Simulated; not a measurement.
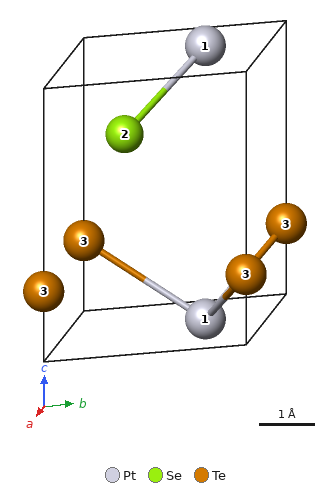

Fig. 1: The input geometry (ball-and-stick view of the cell of the calculation, seen slightly off an axis; atoms are numbered from 1 in the order of the input). An atom can appear more than once, as a periodic image. Near neighbours in the periodic cell (some may lie outside the picture): Pt has 3 Se at 2.61 Å and 3 Te at 2.67 Å; Se has 3 Pt at 2.61 Å; Te has 3 Pt at 2.67 Å.

# Run report: PtTeSe, single-point calculation

PtTeSe (P3m1, 3 atoms in the cell), computed with DFT, PBE, plane waves, PAW, no spin polarisation.

The structure derives from a Materials Project entry. Figures and captions count atoms from 1; the log counts them from 0 in places.

The input
```yaml
crystal:
  lattice:
    - [3.959709041907, -2.925208252312e-11, 1.407852024925e-32]
    - [-1.979854520928, 3.429208621901, -1.994147220984e-33]
    - [1.924761823327e-32, 7.964531682731e-33, 5.202910770675]
  atoms:
    - { symbol: Pt, position: [0.3333333333333, 0.6666666666667, 0.9914676623384] }
    - { symbol: Se, position: [0.6666666666667, 0.3333333333333, 0.7507779961719] }
    - { symbol: Te, position: [4.770300365795e-34, -2.934051129235e-33, 0.2577533414897] }
basis:
  ecutwfc: 420
  ecutrho_ratio: 4
kpoints:
  mp_grid: { grid: [8, 8, 4] }
hamiltonian:
  xc: pbe
scf:
  occupations: { method: gaussian, width: 0.05 }
  mixing: { algorithm: msr1, beta: 0.05 }
  lower_state_search: full
output:
  forces: true
  stress: true
  write_density: true
  write_potential: true
  elf: true
  volumetric_format: npy
```

Launch command:
```bash
dft run input.yaml --threads 4 --pin off --max-ram 8192MiB --backend cpu --events-out ev --progress --plain --runs-dir out
```

What the program printed
```
the run goes by scf.lower_state_search full: where its kind and settings allow, a search for a lower-energy state can add stability tests and further SCF calculations, which can take many times as long as the SCF (see the manual's entry of the key); standard usually adds fewer, off none
Engine: dft, aarch64-unknown-linux-gnu
Pseudopotentials: kind: paw
Pseudopotential: Pt, paw, valence charge 18, recommended cutoff 420 eV (normal), Pt.paw
Pseudopotential: Se, paw, valence charge 16, recommended cutoff 420 eV (normal), Se.paw
Pseudopotential: Te, paw, valence charge 16, recommended cutoff 420 eV (normal), Te.paw
Functional definition: PBE
  parameter kappa = 0.804
  parameter beta = 0.06672455060314922
  exchange = pbe_x(kappa = kappa, mu = beta*pi^2/3)
  correlation = pbe_c(beta = beta)
Crystal: 3 atoms, lattice volume = 70.649 Å³
Basis set: ecut = 420 eV, 1409 PW (Γ), exchange–correlation on 54×54×72 points (8 copies of the dense FFT grid, shifted against one another)
Bands: 30, of which v1, the nominal top of the filled ones, is band 25 counted from 1 (24 counted from 0)
Symmetry: 6 space group operations
Space group: P3m1 (ITA 156), of the structure as read, at distance tolerance 4.1e-5 Å
k-points: 35 of 256 (time reversal used)
Non-local potential: Pt, projectors of the file, l = 0: 3, l = 1: 2, l = 2: 2, l = 3: 1
Non-local potential: Se, projectors of the file, l = 0: 2, l = 1: 2, l = 2: 3, l = 3: 1
Non-local potential: Te, projectors of the file, l = 0: 2, l = 1: 2, l = 2: 2, l = 3: 2
PAW form: soft (Blöchl's): semilocal exchange-correlation on the pseudo side does not see the compensation charge
PAW one-centre angular grid: Pt, 590 points (default); XC on 64 Gauss nodes
PAW one-centre angular grid: Se, 590 points (default); XC on 64 Gauss nodes
PAW one-centre angular grid: Te, 590 points (default); XC on 64 Gauss nodes
Initial density: superposition of atomic densities (neutral atoms: chi_scale 0, normalization atom), corrected by the library's trained network
Initial wavefunctions: pseudopotential atomic-orbital guess
Functional: x = pbe(κ = 0.804, μ = 0.2195149727645171), c = pbe(β = 0.06672455060314922)
SCF iter   1: F=—  HF=-24973.171245 eV  |F-HF|=—  |Δ(HF+E_count)|=         —  Δρ=2.02e-3  dr2=2.68e-3  ethr=1.77e-3  ⟨swp⟩=6.4  Hψ=4486  notcnv=0
preconditioner: auto → LDOS  [insulator: Δε(μ)=0.126 eV  Ē_g=9.203 eV  σ=0.050 eV  W_gap=0.59  n_scr=22 (ndim 8)  ℏωp=20.7 eV  f_vac=0.028  D(μ)=2.03/eV (n_scr^D=20)  ε∞_Penn≈6.1  β=0.05 kept]
SCF iter   2: F=—  HF=-24973.171471 eV  |F-HF|=—  |Δ(HF+E_count)|=   2.26e-4  Δρ=1.94e-3  dr2=2.53e-3  ethr=5.37e-6  ⟨swp⟩=2.1  Hψ=1717  notcnv=0
SCF iter   3: F=—  HF=-24973.171911 eV  |F-HF|=—  |Δ(HF+E_count)|=   4.40e-4  Δρ=1.02e-3  dr2=8.67e-4  ethr=5.06e-6  ⟨swp⟩=2.0  Hψ=1723  notcnv=0  defer=1
SCF iter   4: F=—  HF=-24973.171866 eV  |F-HF|=—  |Δ(HF+E_count)|=   4.51e-5  Δρ=6.51e-4  dr2=3.08e-4  ethr=1.73e-6  ⟨swp⟩=1.9  Hψ=1502  notcnv=0  defer=1
SCF iter   5: F=—  HF=-24973.171892 eV  |F-HF|=—  |Δ(HF+E_count)|=   2.67e-5  Δρ=3.58e-4  dr2=9.72e-5  ethr=6.17e-7  ⟨swp⟩=2.2  Hψ=1281  notcnv=0
SCF iter   6: F=—  HF=-24973.171873 eV  |F-HF|=—  |Δ(HF+E_count)|=   1.94e-5  Δρ=1.77e-4  dr2=2.28e-5  ethr=1.94e-7  ⟨swp⟩=1.7  Hψ=1202  notcnv=0
SCF iter   7: F=—  HF=-24973.171867 eV  |F-HF|=—  |Δ(HF+E_count)|=   5.84e-6  Δρ=1.61e-5  dr2=1.97e-7  ethr=4.57e-8  ⟨swp⟩=2.0  Hψ=1335  notcnv=0
SCF iter   8: F=-24973.171867 eV  HF=-24973.171867 eV  |F-HF|=9.31e-10  |Δ(HF+E_count)|=   3.79e-8  Δρ=3.50e-6  dr2=7.39e-9  ethr=2.00e-10  ⟨swp⟩=12.4  Hψ=7791  notcnv=0
SCF 1 converged in 8 iterations: F = -24973.171867 eV  dr2 = 7.39e-9
  greatest PAW one-centre occupation: 1.000 electrons in one spin orbital (limit 2), on the Pt atom at site 0 (counted from 0), in its partial waves of l = 0
Symmetry: 1 space group operations
k-points: 132 of 256 (time reversal used)
Initial density: read from a saved state, or passed on in memory by an earlier SCF of this step, an earlier step, the calling program or the single point that the run made first
iter 1 solved again at ethr=2.55e-7 eV; its pass at ethr=3.10e-3 eV (dr2=1.27e-4 eV) is discarded
SCF iter   1: F=—  HF=-24973.171864 eV  |F-HF|=—  |Δ(HF+E_count)|=         —  Δρ=3.67e-6  dr2=9.27e-9  ethr=2.55e-7  ⟨swp⟩=3.9  Hψ=26586  notcnv=0
eigensolver tolerance schedule: the retry pair's looser diagonalisation over-reported the residual by 13744.83 of it (diagonalisation noise at an unbounded share of the residual, at the tolerance the schedule requests for it); recorded, not acted on — ethr = c·dr2/N_el stays at c = 1.0e-1
preconditioner: auto → LDOS  [insulator: Δε(μ)=0.116 eV  Ē_g=9.200 eV  σ=0.050 eV  W_gap=0.58  n_scr=22 (ndim 8)  ℏωp=20.7 eV  f_vac=0.026  D(μ)=2.00/eV (n_scr^D=20)  ε∞_Penn≈6.1  β=0.05 kept]
SCF iter   2: F=—  HF=-24973.171867 eV  |F-HF|=—  |Δ(HF+E_count)|=   3.56e-6  Δρ=3.31e-6  dr2=6.58e-9  ethr=1.85e-11  ⟨swp⟩=4.1  Hψ=12156  notcnv=0
SCF iter   3: F=-24973.171867 eV  HF=-24973.171867 eV  |F-HF|=1.46e-10  |Δ(HF+E_count)|=   2.02e-9  Δρ=2.02e-6  dr2=3.47e-9  ethr=1.32e-11  ⟨swp⟩=1.0  Hψ=11394  notcnv=0
SCF 2 converged in 3 iterations: F = -24973.171867 eV  dr2 = 3.47e-9
an SCF from the run's close, with 5 of the crystal's symmetry operations given up (132 k-points in place of 35), reached no lower state that the run goes on to. This is no proof of a minimum
SCF converged after 8 iterations
Free energy (F): -24973.171867 eV
Harris-Foulkes:  -24973.171867 eV  (|F-HF|=9.31e-10)
Internal energy: -24973.169363 eV  (E = F + TS)
E sigma→0 (E₀):  -24973.170615 eV
Entropy (-TS):   -0.002504 eV (-0.835 meV/atom)
Fermi energy:    12.590619 eV
--- Per-component energies (eV) ---
  E_band       = -868.174689
  E_kinetic    = 935.624277
  E_local      = -5809.438914  (includes V_loc(G=0)·N_el)
  E_nonlocal   = -705.733713
  E_hartree    = 2833.933390
  E_xc         = -490.099187
  E_vxc        = -504.960667  (∫ρ·V_xc dr)
  E_paw        = -16028.633469  (= ΣΔE_a)
  E_vpaw       = -451.532557  (= ΣTr[D̂ρ^β])
  E_aug_tail   = -0.000565  (compensation charges beyond the density's cutoff)
  E_ewald      = -5708.821183
  E_smearing   = -0.002504  (= −TS)
  E_closure    = 0.000000  (closes the sum)
  Σ components = -24973.171867   (vs F -24973.171867, Δ=0.00e0)
--- Forces (eV/Å), atoms counted from 1 ---
  atom   1  Pt    -0.00000000    -0.00000000     0.00438256
  atom   2  Se    -0.00000000    -0.00000000    -0.00269111
  atom   3  Te     0.00000000     0.00000000    -0.00163835
  max |Σ_I F_I| component: 5.31e-5 eV/Å
--- Stress (GPa, compression-positive) ---
       -0.114492      -0.000000       0.000000
       -0.000000      -0.114492      -0.000000
        0.000000      -0.000000      -0.139294
  P = ⅓ Tr σ = -0.1228 GPa (-1.228 kbar)
--- Band table (eV; the first three rows and the last of 35) ---
  k-point 0: bands = ["-86.5356", "-40.7837", "-40.7837", "-40.6986", "-35.7842", "-35.7842", "-35.7836", "-35.7813", "-35.7813", "-25.0352", "-25.0352", "-25.0212", "-25.0212", "-25.0166", "-2.0008", "1.0358", "6.0547", "6.8596", "6.8596", "8.9553", "8.9553", "10.0990", "11.7773", "11.7773", "13.4155", "13.8091", "13.8091", "15.4759", "16.7884", "19.0976"]
  k-point 1: bands = ["-86.5356", "-40.7836", "-40.7836", "-40.6986", "-35.7842", "-35.7842", "-35.7836", "-35.7813", "-35.7813", "-25.0352", "-25.0352", "-25.0212", "-25.0212", "-25.0166", "-1.7994", "0.5136", "6.8576", "6.8944", "6.8944", "8.9393", "8.9393", "10.0902", "11.5041", "11.5041", "12.1242", "14.2607", "14.2607", "16.2126", "17.6339", "18.7919"]
  k-point 2: bands = ["-86.5356", "-40.7836", "-40.7836", "-40.6986", "-35.7842", "-35.7842", "-35.7836", "-35.7813", "-35.7813", "-25.0352", "-25.0352", "-25.0212", "-25.0212", "-25.0165", "-1.5055", "-0.0447", "6.9302", "6.9302", "7.8783", "8.9252", "8.9252", "9.9714", "10.9941", "11.2790", "11.2790", "14.7200", "14.7200", "17.0657", "18.4063", "18.4103"]
  k-point 34: bands = ["-86.5355", "-40.7870", "-40.7860", "-40.6982", "-35.7845", "-35.7841", "-35.7836", "-35.7813", "-35.7812", "-25.0337", "-25.0322", "-25.0220", "-25.0212", "-25.0140", "-0.7305", "0.9225", "6.2451", "6.7719", "7.3170", "8.1531", "8.6023", "9.0137", "9.3051", "10.1169", "10.2353", "14.2171", "14.7737", "17.6751", "19.1142", "19.5288"]
```

File v_z.tsv
```
# z_ang	v_es[eV]	v_tot[eV]
# format = dft-planar-average/11
# xc	pbe
# density_cutoff_ev	1680
# datasets	Pt=:simpson_from_first_knot:soft	Se=:simpson_from_first_knot:soft	Te=:simpson_from_first_knot:soft
# lattice	3.959709042	-0.000000000	-0.000000000
# lattice	-1.979854521	3.429208622	0.000000000
# lattice	0.000000000	0.000000000	5.202910771
# sites	3
# site	78	0.000000000	2.286139081	5.158517779
# site	34	1.979854521	1.143069541	3.906230923
# site	52	0.000000000	-0.000000000	1.341067637
0.000000	8.034080e-1	-1.222482e1
0.144525	1.163746e0	-1.175007e1
0.289051	1.866025e0	-1.081571e1
0.433576	2.700569e0	-9.676107e0
0.578101	3.919034e0	-8.146678e0
0.722626	5.706680e0	-6.140651e0
0.867152	7.803302e0	-3.922301e0
1.011677	9.825244e0	-1.801929e0
1.156202	1.152642e1	3.031722e-2
1.300728	1.252317e1	1.234775e0
1.445253	1.253125e1	1.543794e0
1.589778	1.173754e1	1.159444e0
1.734304	1.072339e1	6.696678e-1
1.878829	1.012373e1	6.868012e-1
2.023354	1.034176e1	1.539102e0
2.167879	1.139913e1	3.153412e0
2.312405	1.287002e1	5.080469e0
2.456930	1.405034e1	6.588969e0
2.601455	1.464088e1	7.346708e0
2.745981	1.479299e1	7.508815e0
2.890506	1.449794e1	7.060030e0
3.035031	1.361028e1	5.844565e0
3.179557	1.238330e1	4.171178e0
3.324082	1.135891e1	2.631057e0
3.468607	1.069853e1	1.380010e0
3.613132	1.026316e1	3.287243e-1
3.757658	9.901297e0	-5.830784e-1
3.902183	9.518652e0	-1.387832e0
4.046708	9.017285e0	-2.183058e0
4.191234	8.249802e0	-3.166223e0
4.335759	6.945060e0	-4.681991e0
4.480284	5.209159e0	-6.692687e0
4.624810	3.597657e0	-8.660307e0
4.769335	2.455459e0	-1.014835e1
4.913860	1.605194e0	-1.125794e1
5.058385	9.753981e-1	-1.203509e1
```

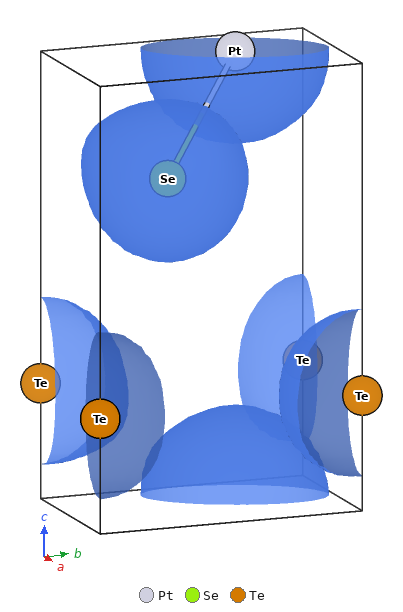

Fig. 2: Isosurface of the valence pseudo-density at 0.6 e/Å³ (blue), seen slightly off an axis. Sticks mark near contacts. The outline is the cell set on symmetry axes. At this value the density breaks into separate islands; it holds about 75 % of the electrons treated as valence (semicore included). It is pinched off along the Pt–Se (2.61 Å) and Te–Pt (2.67 Å) contacts. On the grid the lowest density along these lines, outside the cores, is 0.48 e/Å³ (Pt–Se, 2.61 Å) and 0.51 e/Å³ (Te–Pt, 2.67 Å). The fields are those of the smooth PAW valence density.

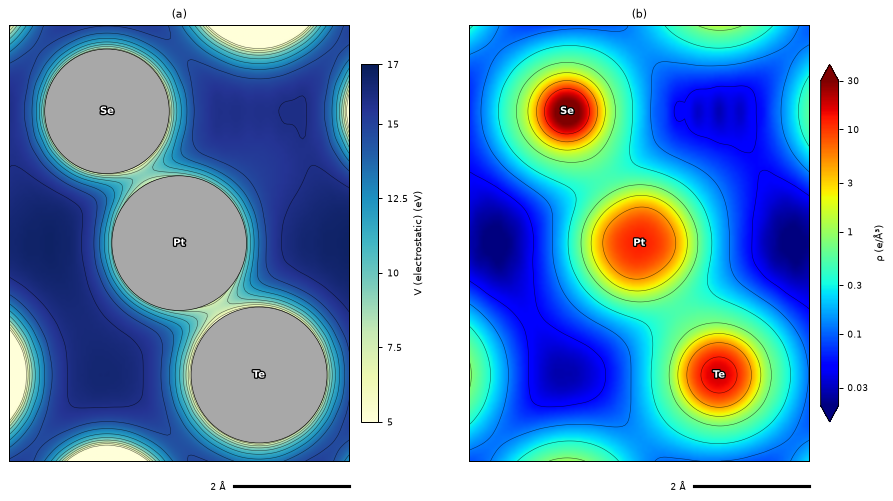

Fig. 3: (a) electrostatic potential (local pseudopotential plus Hartree) felt by an electron; (b) valence electron density on the (110) plane of the conventional cell. Grey discs, where drawn, cover atomic cores. The section cuts through Pt, Se and Te sites. Pt–Se (2.61 Å): ρ at the midpoint is about 0.48 e/Å³. Te–Pt (2.67 Å): ρ is about 0.51 e/Å³ halfway. Away from the nuclei the density in this plane falls to 0.02 e/Å³ at its lowest. Outside the cores the potential energy rises away from the atoms and is highest about 2.3 Å from the nearest atoms; outside the discs it spans about 11 eV, and its zero is arbitrary.

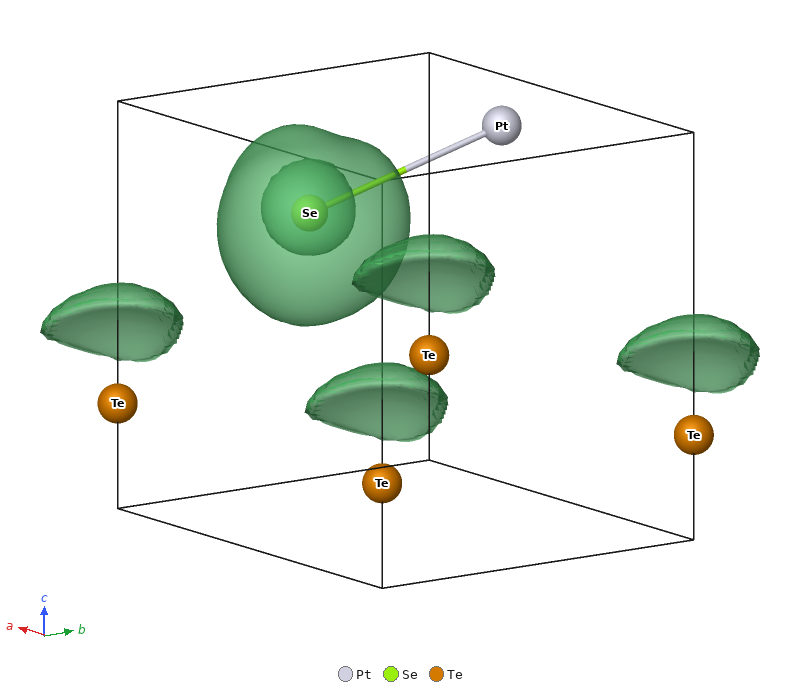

Fig. 4: Isosurface of the electron localisation function at 0.65 (green), seen at an oblique angle. Core shells and regions of very low density are left out. Sticks mark near contacts. The outline is the cell set on symmetry axes. Profiles from the grid: Pt–Se (2.61 Å): the ELF is about 0.45 at the midpoint. Te–Pt (2.67 Å): the ELF is about 0.55 at the midpoint.

Key numbers

| quantity | value |
| --- | --- |
| outcome | converged |
| space group (tolerance 0.01 Å) | P3m1 (156) |
| electrons treated | 50 |
| free energy | −24973.1719 eV |
| Fermi energy | 12.591 eV |
| pressure | −0.12 GPa |
| largest force (length of the vector) | 0.004 eV/Å |
| hardware | 4 threads of Arm Neoverse V1, 24 GiB of memory available, shared host |
| wall time | 27 s (CPU time 1.8 min) |
| peak memory | 0.6 GiB |

Notes

Settings chosen away from the usual ones: scf.mixing.algorithm = "msr1", scf.mixing.beta = 0.05, scf.lower_state_search = "full". Spin–orbit coupling is left out, which matters for Pt.
